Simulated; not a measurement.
# AlO+ (singlet): one geometry, many settings

Aim: run AlO+ (singlet) at one geometry under a spread of methods and options, and see what each costs and gives.

The runs use an electronic-structure code, Gaussian basis; the settings change from run to run.

13 further runs of the same task are left out: 4 for a known fault of the program, 3 that didn't finish, 6 set aside as unsound or not needed.

## Step 1: The geometry

The geometry is a PBE0/def2-TZVP stationary point (not a proven minimum) of the parent state, kept for this charge and spin.

2 atoms, charge 1, spin multiplicity 1.

Atoms are counted from 1 here; the program's logs count them from 0.

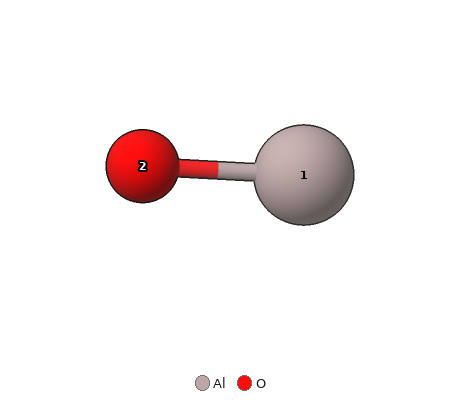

The geometry (aluminium light grey, oxygen red); atoms are numbered from 1 in the order of the file.

## Step 2: HF/def2-mTZVP

in.yaml reads:

```yaml
crystal:
  periodic: [false, false, false]
  atoms:
    - {symbol: Al, position_ang: [0.000000, 0.000000, 0.000000]}
    - {symbol: O, position_ang: [0.000000, 0.000000, 1.732900]}
basis:
  gaussian: {orbitals: def2-mTZVP}
total_charge: 1
magnetization: {spin_polarized: false}
hamiltonian: {xc: hf}
accuracy: high
scf: {lower_state_search: off}
output: {orbitals: {seedname: orbitals}}
```

Run with:

```console
> dft run in.yaml --threads 1 --pin off --events-out ev --progress --plain --max-ram 2393MiB
```

What it wrote:

```text
Functional definition: HF
  name "HF"
  cite "Fock, Z. Phys. 61, 126 (1930) doi:10.1007/BF01340294"
  parent pbe
  exchange = exact_x
  correlation = 0
these checks for a lower state are left out or cut short: stability, starts, cluster_reference, orbital_swaps, neighbouring_geometries, increment
739 factors; integrals over basis functions are off by at most 3.7e-9 eV
mean field evaluation 1: about -8588.8313 eV, gradient 9.7e1 eV
mean field evaluation 2: about -8588.8338 eV, gradient 9.7e1 eV
mean field evaluation 4: about -8603.7453 eV, gradient 4.0e1 eV
mean field evaluation 8: about -8609.1028 eV, gradient 3.1e0 eV
mean field evaluation 16: about -8609.1468 eV, gradient 1.4e-8 eV
mean field -8609.14684284 eV, -316.3803109852 hartree, gradient 1.4e-8 eV, S^2 0.000000; 0 other end points of the search recorded, 0 dependent functions left out
reference -8609.14684284 eV, -316.3803109852 hartree; 10, 10 occupied and 36, 36 virtual orbitals, 739 factors
Total energy: -8609.14684284 eV, -316.3803109852 hartree
Checks for a lower state left out: stability, starts, cluster_reference, orbital_swaps, neighbouring_geometries, increment
```

Wall time 0.3 s (1 thread of Arm Neoverse V2, shared host).

## Step 3: CCSD(T) on UHF/6-31G

in.yaml reads:

```yaml
crystal:
  periodic: [false, false, false]
  atoms:
    - {symbol: Al, position_ang: [0.000000, 0.000000, 0.000000]}
    - {symbol: O, position_ang: [0.000000, 0.000000, 1.732900]}
basis:
  gaussian: {orbitals: 6-31G}
total_charge: 1
magnetization: {spin_polarized: true, initial_magnetization: 0}
hamiltonian: {pseudopotentials: {relativity: none}}
correlation: {method: ccsd_t, electrons: all}
scf: {lower_state_search: light}
```

The command is unchanged.

What it wrote (excerpt; [...] marks lines left out):

```text
Functional definition: HF
  name "HF"
  cite "Fock, Z. Phys. 61, 126 (1930) doi:10.1007/BF01340294"
  parent pbe
[...]
213 factors; integrals over basis functions are off by at most 1.5e-4 eV
[...]
mean field -8609.45793529 eV, -316.3917434219 hartree, gradient 2.2e-6 eV, S^2 1.009936; 17 other end points of the search recorded, 0 dependent functions left out
determinant -8609.45793529 eV, -316.3917434219 hartree, with singles and doubles -8612.66386522 eV, -316.5095591734 hartree
determinant -8608.58376980 eV, -316.3596184323 hartree, with singles and doubles -8612.29417117 eV, -316.4959731678 hartree
determinant -8607.05274653 eV, -316.3033543650 hartree, with singles and doubles -8612.53764824 eV, -316.5049207850 hartree
determinant -8606.77080043 eV, -316.2929930371 hartree, with singles and doubles -8610.05689362 eV, -316.4137547345 hartree
determinant -8605.36020875 eV, -316.2411547490 hartree, with singles and doubles -8607.79117132 eV, -316.3304909757 hartree
determinant -8609.45793529 eV, -316.3917434219 hartree, with singles and doubles -8612.68347334 eV, -316.5102797589 hartree
determinant -8608.58376980 eV, -316.3596184323 hartree, with singles and doubles -8612.50579309 eV, -316.5037501299 hartree
determinant -8607.05274653 eV, -316.3033543650 hartree, with singles and doubles -8612.54246761 eV, -316.5050978936 hartree
reference -8607.05274653 eV, -316.3033543650 hartree; 10, 10 occupied and 12, 12 virtual orbitals, 213 factors
second order -4.80774849 eV of doubles, -0.00000000 eV of singles
cycle   1  -4.56117740 eV  change    1.1e-1 eV  update   1.6e-1
[...]
cycle  14  -5.48972163 eV  change    5.8e-7 eV  update   3.8e-6
perturbative correction -0.30086407 eV, -0.0110565507 hartree
WARN: these amplitudes may be one of several solutions (largest doubles amplitude 0.29, level shift 0.65 eV)
Total energy: -8612.84333223 eV, -316.5161544644 hartree
```

It took 2.3 s on 1 thread of Arm Neoverse V2, shared host.

From the report: ⟨S²⟩ of the determinant 0.000 (pure singlet: 0.00); correlation -5.7906 eV; T1 0.055; largest double amplitude 0.29. The report flags that the cluster equations may have other roots.

## Step 4: CISD/6-31G*

in.yaml reads:

```yaml
crystal:
  periodic: [false, false, false]
  atoms:
    - {symbol: Al, position_ang: [0.000000, 0.000000, 0.000000]}
    - {symbol: O, position_ang: [0.000000, 0.000000, 1.732900]}
basis:
  gaussian: {orbitals: "6-31G*"}
total_charge: 1
correlation: {active_space: {ras: {orbitals: [4, 0, 24], electrons: 8, max_holes: 2, max_particles: 2}, fixed_orbitals: true}}
accuracy: high
scf: {lower_state_search: off}
```

The command is unchanged.

What it wrote:

```text
Functional definition: HF
  name "HF"
  cite "Fock, Z. Phys. 61, 126 (1930) doi:10.1007/BF01340294"
  parent pbe
  exchange = exact_x
  correlation = 0
these checks for a lower state are left out or cut short: stability, starts, cluster_reference, orbital_swaps, neighbouring_geometries, increment
553 factors; integrals over basis functions are off by at most 3.0e-9 eV
mean field evaluation 1: about -8588.0594 eV, gradient 9.1e1 eV
mean field evaluation 2: about -8588.0635 eV, gradient 9.1e1 eV
mean field evaluation 4: about -8603.8634 eV, gradient 3.2e1 eV
mean field evaluation 8: about -8607.8426 eV, gradient 2.4e0 eV
mean field evaluation 16: about -8607.8617 eV, gradient 2.0e-8 eV
mean field -8607.86174070 eV, -316.3330843525 hartree, gradient 2.0e-8 eV, S^2 0.000000; 0 other end points of the search recorded, 0 dependent functions left out
reference -8607.86174070 eV, -316.3330843525 hartree; 10, 10 occupied and 24, 24 virtual orbitals, 553 factors
state -8614.29454866 eV, -316.5694856845 hartree
Total energy: -8614.29454866 eV, -316.5694856845 hartree
Checks for a lower state left out: stability, starts, cluster_reference, orbital_swaps, neighbouring_geometries, increment
```

Run time: 0.63 s. Hardware: 1 thread of Arm Neoverse V2, shared host.

From the report: 3,405 determinants.

## Step 5: NEVPT4(SD)(6,6)/STO-3G

in.yaml reads:

```yaml
crystal:
  periodic: [false, false, false]
  atoms:
    - {symbol: Al, position_ang: [0.000000, 0.000000, 0.000000]}
    - {symbol: O, position_ang: [0.000000, 0.000000, 1.732900]}
basis:
  gaussian: {orbitals: STO-3G, fitting: {mean_field: def2-universal-jkfit}}
total_charge: 1
correlation: {method: fic_nevpt4_sd, electrons: valence, active_space: {window: {electrons: 6, orbitals: 6}}}
```

Same command.

What it wrote:

```text
Functional definition: HF
  name "HF"
  cite "Fock, Z. Phys. 61, 126 (1930) doi:10.1007/BF01340294"
  parent pbe
  exchange = exact_x
  correlation = 0
205 factors; integrals over basis functions are off by at most 7.0e-3 eV
mean field evaluation 1: about -8485.9150 eV, gradient 4.9e1 eV
mean field evaluation 2: about -8362.1413 eV, gradient 1.9e2 eV
mean field evaluation 4: about -8503.1125 eV, gradient 2.1e1 eV
mean field evaluation 8: about -8504.9015 eV, gradient 2.1e-1 eV
mean field evaluation 16: about -8503.6083 eV, gradient 2.4e0 eV
mean field evaluation 32: about -8504.9020 eV, gradient 1.5e-1 eV
mean field -8504.90223832 eV, -312.5493924283 hartree, gradient 3.8e-7 eV, S^2 0.000000; 7 other end points of the search recorded, 0 dependent functions left out; unrestricted orbitals would lower it
reference -8504.90223832 eV, -312.5493924283 hartree; 10, 10 occupied and 4, 4 virtual orbitals, 205 factors
state -8508.43593652 eV, -312.6792534422 hartree
state -8508.43593652 eV, -312.6792534422 hartree; corrected -8508.67366723 eV, -312.6879898846 hartree
Total energy: -8508.67366723 eV, -312.6879898846 hartree
```

It took 1.1 s on 1 thread of Arm Neoverse V2, shared host.

From the report: 200 determinants; active occupations 1.95, 1.95, 1.01, 1.00, 0.06, 0.03.

## Step 6: CASSCF(4,8)/cc-pVDZ

in.yaml reads:

```yaml
crystal:
  periodic: [false, false, false]
  atoms:
    - {symbol: Al, position_ang: [0.000000, 0.000000, 0.000000]}
    - {symbol: O, position_ang: [0.000000, 0.000000, 1.732900]}
basis:
  gaussian: {orbitals: cc-pVDZ}
total_charge: 1
correlation: {active_space: {window: {electrons: 4, orbitals: 8}}}
```

The command is unchanged.

What it wrote:

```text
Functional definition: HF
  name "HF"
  cite "Fock, Z. Phys. 61, 126 (1930) doi:10.1007/BF01340294"
  parent pbe
  exchange = exact_x
  correlation = 0
309 factors; integrals over basis functions are off by at most 6.5e-4 eV
mean field evaluation 1: about -8588.3404 eV, gradient 9.0e1 eV
mean field evaluation 2: about -8588.3421 eV, gradient 9.0e1 eV
mean field evaluation 4: about -8604.2284 eV, gradient 3.2e1 eV
mean field evaluation 8: about -8608.3278 eV, gradient 2.2e0 eV
mean field evaluation 16: about -8598.4004 eV, gradient 4.9e1 eV
mean field evaluation 32: about -8607.9666 eV, gradient 4.7e0 eV
mean field evaluation 64: about -8601.6595 eV, gradient 1.4e1 eV
mean field -8608.34349487 eV, -316.3507884917 hartree, gradient 6.8e-7 eV, S^2 0.000000; 6 other end points of the search recorded, 0 dependent functions left out
reference -8608.34349487 eV, -316.3507884917 hartree; 10, 10 occupied and 22, 22 virtual orbitals, 309 factors
state -8611.82589054 eV, -316.4787641721 hartree
the orbitals are reached from a further start. From the first start the search ends at -8611.82402941 eV, -316.4786957768 hartree
Total energy: -8611.82589054 eV, -316.4787641721 hartree
```

Wall time 7.5 s (1 thread of Arm Neoverse V2, shared host).

From the report: 784 determinants; active occupations 1.97, 1.00, 0.99, 0.02, 0.01, 0.00, 0.00, 0.00.

## Step 7: NEVPT4(SD)(2,5)/def2-SVP

in.yaml reads:

```yaml
crystal:
  periodic: [false, false, false]
  atoms:
    - {symbol: Al, position_ang: [0.000000, 0.000000, 0.000000]}
    - {symbol: O, position_ang: [0.000000, 0.000000, 1.732900]}
basis:
  gaussian: {orbitals: def2-SVP}
total_charge: 1
correlation: {method: fic_nevpt4_sd, electrons: outside_noble_gas, active_space: {window: {electrons: 2, orbitals: 5}}}
accuracy: high
```

The command is unchanged.

What it wrote:

```text
Functional definition: HF
  name "HF"
  cite "Fock, Z. Phys. 61, 126 (1930) doi:10.1007/BF01340294"
  parent pbe
  exchange = exact_x
  correlation = 0
524 factors; integrals over basis functions are off by at most 3.8e-9 eV
mean field evaluation 1: about -8584.5120 eV, gradient 9.0e1 eV
mean field evaluation 2: about -8584.5138 eV, gradient 9.0e1 eV
mean field evaluation 4: about -8600.4209 eV, gradient 3.2e1 eV
mean field evaluation 8: about -8604.2661 eV, gradient 2.8e0 eV
mean field evaluation 16: about -8604.2978 eV, gradient 2.6e-8 eV
mean field evaluation 32: about -8604.2476 eV, gradient 5.4e-1 eV
mean field evaluation 64: about -8591.7485 eV, gradient 4.3e-1 eV
mean field -8604.29783237 eV, -316.2021131369 hartree, gradient 2.6e-8 eV, S^2 0.000000; 6 other end points of the search recorded, 0 dependent functions left out; unrestricted orbitals would lower it
reference -8604.29783237 eV, -316.2021131369 hartree; 10, 10 occupied and 22, 22 virtual orbitals, 524 factors
state -8606.89967218 eV, -316.2977289866 hartree
state -8606.89967218 eV, -316.2977289866 hartree; corrected -8611.74227029 eV, -316.4756911845 hartree
Total energy: -8611.74227029 eV, -316.4756911845 hartree
```

Wall time 3.7 s (1 thread of Arm Neoverse V2, shared host).

From the report: 25 determinants; active occupations 1.02, 0.98, 0.00, 0.00, 0.00.

## Step 8: CCSDT(Q)/def2-SVP

in.yaml reads:

```yaml
crystal:
  periodic: [false, false, false]
  atoms:
    - {symbol: Al, position_ang: [0.000000, 0.000000, 0.000000]}
    - {symbol: O, position_ang: [0.000000, 0.000000, 1.732900]}
basis:
  gaussian: {orbitals: def2-SVP}
total_charge: 1
magnetization: {spin_polarized: true, initial_magnetization: 0}
hamiltonian: {xc: {name: PBE0}}
correlation: {method: ccsdt_q, electrons: outside_noble_gas}
```

Same command.

What it wrote (excerpt; [...] marks lines left out):

```text
Functional definition: PBE0
  name "PBE0"
  cite "Adamo & Barone, J. Chem. Phys. 110, 6158 (1999) doi:10.1063/1.478522"
  cite "Perdew, Burke & Ernzerhof, Phys. Rev. Lett. 77, 3865 (1996) doi:10.1103/PhysRevLett.77.3865"
  parent pbe
[...]
481 factors; integrals over basis functions are off by at most 1.4e-7 eV
[...]
mean field -8623.56542929 eV, -316.9101842639 hartree, gradient 3.1e-7 eV, S^2 1.005803; 11 other end points of the search recorded, 0 dependent functions left out
6 core orbitals not correlated: weight in the atoms' cores, before any rotation towards them, 1.000 or more for the frozen orbitals, at most 0.000 for the correlated occupied ones
reference -8606.74153721 eV, -316.2919176336 hartree; 4, 4 occupied and 22, 22 virtual orbitals, 481 factors
second order -4.73544256 eV of doubles, -0.19684846 eV of singles
cycle   1  -4.83883978 eV  change    8.4e-2 eV  update   9.4e-2
[...]
cycle  42  -5.32218303 eV  change   -1.3e-7 eV  update   6.6e-8
perturbative correction -0.05992135 eV, -0.0022020689 hartree
WARN: the results are in doubt because among natural orbitals full CI differs from the method by +0.307 eV
Total energy: -8612.12364159 eV, -316.4897063214 hartree
In doubt: among natural orbitals full CI differs from the method by +0.307 eV
```

Run time: 9 s. Hardware: 1 thread of Arm Neoverse V2, shared host.

From the report: ⟨S²⟩ of the determinant 1.006 (pure singlet: 0.00); correlation -5.3821 eV; T1 0.008; largest double amplitude 0.50. The determinant is far from a pure spin state, so its energy mixes those of several spin states (harmless only where they are near-degenerate, as at dissociation). The orbitals are Kohn-Sham ones, so correlation energy and T1 don't compare with those on Hartree-Fock orbitals. The program marks this result as in doubt; its last lines say why.

## Step 9: CCSDT(Q) on RHF/def2-mTZVP

in.yaml reads:

```yaml
crystal:
  periodic: [false, false, false]
  atoms:
    - {symbol: Al, position_ang: [0.000000, 0.000000, 0.000000]}
    - {symbol: O, position_ang: [0.000000, 0.000000, 1.732900]}
basis:
  gaussian: {orbitals: def2-mTZVP}
total_charge: 1
magnetization: {spin_polarized: false}
correlation: {method: ccsdt_q, electrons: outside_noble_gas}
scf: {lower_state_search: off}
```

Same command.

What it wrote (excerpt; [...] marks lines left out):

```text
Functional definition: HF
  name "HF"
  cite "Fock, Z. Phys. 61, 126 (1930) doi:10.1007/BF01340294"
  parent pbe
[...]
673 factors; integrals over basis functions are off by at most 1.4e-7 eV
[...]
mean field -8609.14684281 eV, -316.3803109840 hartree, gradient 2.7e-6 eV, S^2 0.000000; 0 other end points of the search recorded, 0 dependent functions left out
6 core orbitals not correlated: weight in the atoms' cores, before any rotation towards them, 1.000 or more for the frozen orbitals, at most 0.000 for the correlated occupied ones
reference -8609.14684281 eV, -316.3803109840 hartree; 4, 4 occupied and 36, 36 virtual orbitals, 673 factors
second order -7.23069621 eV of doubles, -0.00000000 eV of singles
cycle   1  -6.72787578 eV  change    2.7e-1 eV  update   1.6e-1
[...]
cycle  21  -7.99367315 eV  change    2.9e-7 eV  update   3.2e-7
perturbative correction -0.09649612 eV, -0.0035461671 hartree
WARN: these amplitudes may be one of several solutions (largest doubles amplitude 0.31, level shift 0.91 eV)
Total energy: -8617.23701209 eV, -316.6776192211 hartree
Checks for a lower state left out: stability, starts, cluster_reference, orbital_swaps, neighbouring_geometries, increment
```

Run time: 3.6 s. Hardware: 1 thread of Arm Neoverse V2, shared host.

From the report: correlation -8.0902 eV; T1 0.065; largest double amplitude 0.31. The report flags that the cluster equations may have other roots.

## Step 10: CCSDT(Q)/B on RHF/STO-3G

in.yaml reads:

```yaml
crystal:
  periodic: [false, false, false]
  atoms:
    - {symbol: Al, position_ang: [0.000000, 0.000000, 0.000000]}
    - {symbol: O, position_ang: [0.000000, 0.000000, 1.732900]}
basis:
  gaussian: {orbitals: STO-3G}
total_charge: 1
magnetization: {spin_polarized: false}
correlation: {method: ccsdt_q_b, electrons: outside_noble_gas}
scf: {lower_state_search: off}
```

Launched as before.

What it wrote (excerpt; [...] marks lines left out):

```text
Functional definition: HF
  name "HF"
  cite "Fock, Z. Phys. 61, 126 (1930) doi:10.1007/BF01340294"
  parent pbe
[...]
223 factors; integrals over basis functions are off by at most 3.8e-8 eV
[...]
mean field -8504.89317335 eV, -312.5490592969 hartree, gradient 1.4e-6 eV, S^2 0.000000; 0 other end points of the search recorded, 0 dependent functions left out
6 core orbitals not correlated: weight in the atoms' cores, before any rotation towards them, 1.000 or more for the frozen orbitals, at most 0.000 for the correlated occupied ones
reference -8504.89317335 eV, -312.5490592969 hartree; 4, 4 occupied and 4, 4 virtual orbitals, 223 factors
second order -1.91598739 eV of doubles, -0.00000000 eV of singles
cycle   1  -2.29745437 eV  change   -3.8e-1 eV  update   1.4e-1
[...]
cycle  22  -3.59907862 eV  change   -4.0e-7 eV  update   1.0e-7
perturbative correction 0.00211170 eV, 0.0000776034 hartree
Total energy: -8508.49014027 eV, -312.6812453932 hartree
Checks for a lower state left out: stability, starts, cluster_reference, orbital_swaps, neighbouring_geometries, increment
```

Wall time 0.33 s (1 thread of Arm Neoverse V2, shared host).

From the report: correlation -3.5970 eV; T1 0.096; largest double amplitude 0.27.

## Step 11: The runs in one table

 † marks a result that the program doubts.

```
                                 level         correlated  functions  energy (eV)    time
                         HF/def2-mTZVP                            46   -8609.1468   0.3 s
                CCSD(T) on UHF/6-31G †                all         22   -8612.8433   2.3 s
                           CISD/6-31G*  outside noble gas         34   -8614.2945  0.63 s
                NEVPT4(SD)(6,6)/STO-3G            valence         14   -8508.6737   1.1 s
                   CASSCF(4,8)/cc-pVDZ                            32   -8611.8259   7.5 s
              NEVPT4(SD)(2,5)/def2-SVP  outside noble gas         32   -8611.7423   3.7 s
CCSDT(Q)/def2-SVP (on PBE0 orbitals) †  outside noble gas         32   -8612.1236     9 s
          CCSDT(Q) on RHF/def2-mTZVP †  outside noble gas         46   -8617.2370   3.6 s
              CCSDT(Q)/B on RHF/STO-3G  outside noble gas         14   -8508.4901  0.33 s
```

## Step 12: Outcome

| quantity | value |
| --- | --- |
| runs | 9 |
| quickest | HF/def2-mTZVP, 0.3 s |
| slowest | CCSDT(Q)/def2-SVP (on PBE0 orbitals) †, 9 s |

**Reading.** Total energies in different bases, with other cores or another treatment of relativity can't be set against each other. CCSDT(Q)/def2-SVP (on PBE0 orbitals) † took 30 times as long as HF/def2-mTZVP; the jobs differ in more than the method.
